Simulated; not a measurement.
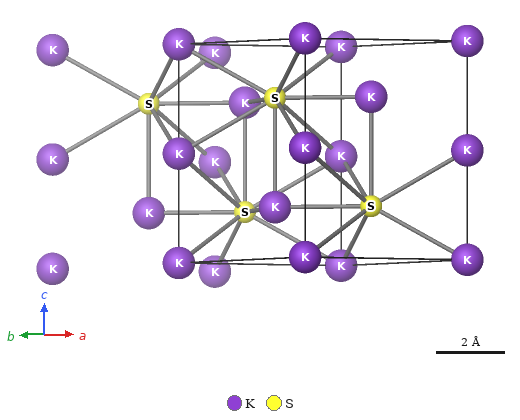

*The structure (ball-and-stick view of the cell of the calculation, repeated 1 × 2 × 1, seen at an oblique angle). An atom can appear more than once, as a periodic image.*

## K₂S: single-point calculation

K₂S (6 atoms in the cell), computed with DFT, PBE, plane waves, PAW, no spin polarisation.

The structure derives from an entry of the Crystallography Open Database.

What the program printed
```
Engine: dft, aarch64-unknown-linux-gnu
Pseudopotentials: kind: paw
Pseudopotential: K, paw, valence charge 9, recommended cutoff 420 eV (normal), K.paw
Pseudopotential: S, paw, valence charge 6, recommended cutoff 420 eV (normal), S.paw
Functional definition: PBE
  parameter kappa = 0.804
  parameter beta = 0.06672455060314922
  exchange = pbe_x(kappa = kappa, mu = beta*pi^2/3)
  correlation = pbe_c(beta = beta)
Crystal: 6 atoms, lattice volume = 145.874 Å³
Basis set: ecut = 420 eV, 2875 PW (Γ), exchange–correlation on 72×72×90 points (8 copies of the dense FFT grid, shifted against one another)
Bands: 30, of which v1, the nominal top of the filled ones, is band 24 counted from 1 (23 counted from 0)
Symmetry: 8 space group operations
Space group: Cmcm (ITA 63), of the structure as read, at distance tolerance 5.3e-5 Å
k-points: 63 of 320
Non-local potential: K, projectors of the file, l = 0: 3, l = 1: 2, l = 2: 2
Non-local potential: S, projectors of the file, l = 0: 2, l = 1: 2, l = 2: 2
PAW form: soft (Blöchl's): semilocal exchange-correlation on the pseudo side does not see the compensation charge
PAW one-centre angular grid: K, 110 points (default); XC on 64 Gauss nodes
PAW one-centre angular grid: S, 110 points (default); XC on 64 Gauss nodes
Initial density: superposition of atomic densities (neutral atoms: chi_scale 0, normalization atom), corrected by the library's trained network
Initial wavefunctions: pseudopotential atomic-orbital guess
Functional: x = pbe(κ = 0.804, μ = 0.2195149727645171), c = pbe(β = 0.06672455060314922)
SCF iter   1: F=—  HF=-7960.746515 eV  |F-HF|=—  |Δ(HF+E_count)|=         —  Δρ=7.07e-4  dr2=1.16e-3  ethr=1.77e-3  ⟨swp⟩=9.3  Hψ=9405  notcnv=0
preconditioner: auto → Resta (q_TF=auto, 2.267 Å⁻¹)  ε∞=2.9  [insulator: Δε(μ)=2.782 eV  Ē_g=14.287 eV  σ=0.050 eV  W_gap=1.00  n_scr=22 (ndim 8)  ℏωp=19.4 eV  f_vac=0.000  D(μ)=0.00/eV (n_scr^D=0)  ε∞_Penn≈2.9]
SCF iter   2: F=—  HF=-7960.746031 eV  |F-HF|=—  |Δ(HF+E_count)|=   4.83e-4  Δρ=3.81e-4  dr2=4.05e-4  ethr=2.41e-6  ⟨swp⟩=2.4  Hψ=3611  notcnv=0  defer=1
SCF iter   3: F=—  HF=-7960.745973 eV  |F-HF|=—  |Δ(HF+E_count)|=   5.82e-5  Δρ=1.12e-4  dr2=2.64e-5  ethr=8.43e-7  ⟨swp⟩=2.0  Hψ=2655  notcnv=0
automatic band count: iteration 3 solves 29 bands in place of 30: the levels show a gap, and the empty bands left out lie too high to hold charge; the band table lists the bands solved (type scf.n_extra_bands for more)
SCF iter   4: F=—  HF=-7960.745907 eV  |F-HF|=—  |Δ(HF+E_count)|=   6.60e-5  Δρ=3.63e-5  dr2=3.69e-6  ethr=5.49e-8  ⟨swp⟩=2.0  Hψ=2297  notcnv=0
SCF iter   5: F=—  HF=-7960.745906 eV  |F-HF|=—  |Δ(HF+E_count)|=   5.75e-7  Δρ=9.08e-6  dr2=1.20e-7  ethr=7.69e-9  ⟨swp⟩=2.2  Hψ=2602  notcnv=0
SCF iter   6: F=-7960.745907 eV  HF=-7960.745907 eV  |F-HF|=3.67e-9  |Δ(HF+E_count)|=   5.34e-8  Δρ=1.72e-6  dr2=3.67e-9  ethr=2.08e-10  ⟨swp⟩=4.0  Hψ=5689  notcnv=0
SCF 1 converged in 6 iterations: F = -7960.745907 eV  dr2 = 3.67e-9
  greatest PAW one-centre occupation: 0.988 electrons in one spin orbital (limit 2), on the K atom at site 1 (counted from 0), in its partial waves of l = 0
```

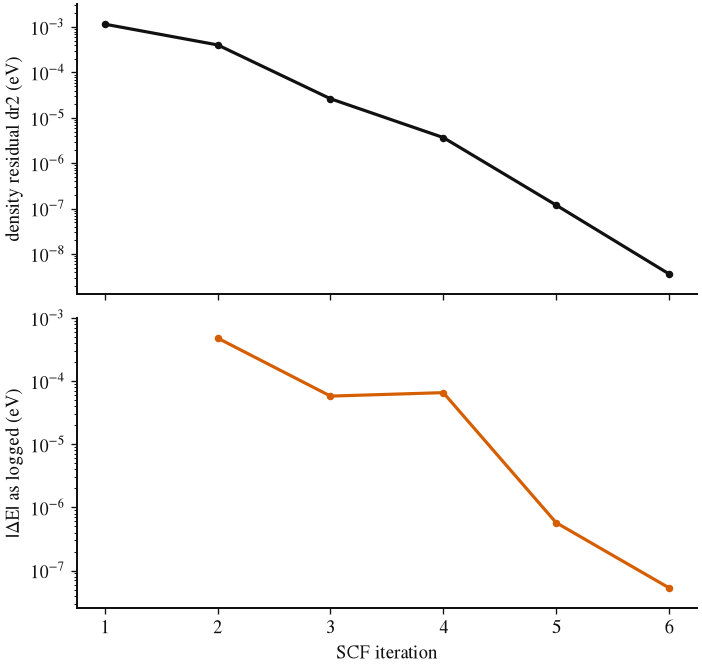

*Convergence of the self-consistent field: density residual dr2 and size of the energy change against the SCF iteration.*

The residual falls at every step.

```
SCF converged after 6 iterations
Free energy (F): -7960.745907 eV
Harris-Foulkes:  -7960.745907 eV  (|F-HF|=3.67e-9)
Internal energy: -7960.745907 eV  (E = F + TS)
E sigma→0 (E₀):  -7960.745907 eV
Fermi energy:    7.199004 eV
--- Per-component energies (eV) ---
  E_band       = -332.946432
  E_kinetic    = 1240.006058
  E_local      = -2168.671571  (includes V_loc(G=0)·N_el)
  E_nonlocal   = 108.213745
  E_hartree    = 727.933725
  E_xc         = -740.700497
  E_vxc        = -842.262329  (∫ρ·V_xc dr)
  E_paw        = -4328.516857  (= ΣΔE_a)
  E_vpaw       = -126.098484  (= ΣTr[D̂ρ^β])
  E_aug_tail   = -0.000010  (compensation charges beyond the density's cutoff)
  E_ewald      = -2799.010500
  E_smearing   = -0.000000  (= −TS)
  E_closure    = -0.000000  (closes the sum)
  Σ components = -7960.745907   (vs F -7960.745907, Δ=0.00e0)
--- Forces (eV/Å), atoms counted from 1 ---
  atom   1  K      0.00000000    -0.00035477     0.00000000
  atom   2  K      0.00000000     0.00035477     0.00000000
  atom   3  K      0.00000000     0.00000000    -0.00000000
  atom   4  K      0.00000000     0.00000000     0.00000000
  atom   5  S      0.00000000    -0.00037771     0.00000000
  atom   6  S      0.00000000     0.00037771     0.00000000
  max |Σ_I F_I| component: 1.58e-30 eV/Å
--- Stress (GPa, compression-positive) ---
        5.501935       0.000000       0.000000
        0.000000       5.489587       0.000000
        0.000000       0.000000       5.497711
  P = ⅓ Tr σ = 5.4964 GPa (54.964 kbar)
```

The run was set up as follows.

Input
```yaml
crystal:
  lattice:
    - [2.538625026463, -4.399514073119, 0.0]
    - [2.538625026463, 4.399514073119, 0.0]
    - [0.0, 0.0, 6.530468366818]
  atoms:
    - { symbol: K, position: [0.3332933327932, 0.6667066672068, 0.25] }
    - { symbol: K, position: [0.6667066672068, 0.3332933327932, 0.75] }
    - { symbol: K, position: [2.719281365183e-19, -2.719281365183e-19, -3.687034787118e-36] }
    - { symbol: K, position: [2.719281365183e-19, -2.719281365183e-19, 0.5] }
    - { symbol: S, position: [0.6665667688074, 0.3334332311926, 0.25] }
    - { symbol: S, position: [0.3334332311926, 0.6665667688074, 0.75] }
basis:
  ecutwfc: 420
  ecutrho_ratio: 4
kpoints:
  mp_grid: { grid: [8, 8, 5] }
hamiltonian:
  xc: pbe
scf:
  occupations: { method: gaussian, width: 0.05 }
  lower_state_search: standard
output:
  forces: true
  stress: true
```

Launch command:
```bash
dft run input.yaml --threads 4 --pin off --max-ram 8192MiB --backend cpu --events-out ev --progress --plain --runs-dir out
```

Key numbers

- outcome: converged
- space group (tolerance 0.01 Å): P6₃/mmc (194)
- electrons treated: 48
- free energy: −7960.7459 eV
- Fermi energy: 7.199 eV
- pressure: 5.50 GPa
- largest force (length of the vector): under 0.001 eV/Å
- hardware: 4 threads of Arm Neoverse V1, 24 GiB of memory available, shared host
- wall time: 3.4 s (CPU time 13 s)
- peak memory: 0.54 GiB

Notes

Settings chosen away from the usual ones: kpoints.mp_grid.grid = [8, 8, 5], scf.lower_state_search = "standard". The cell is under a pressure of 5.5 GPa at this level, so it is not at its equilibrium volume.
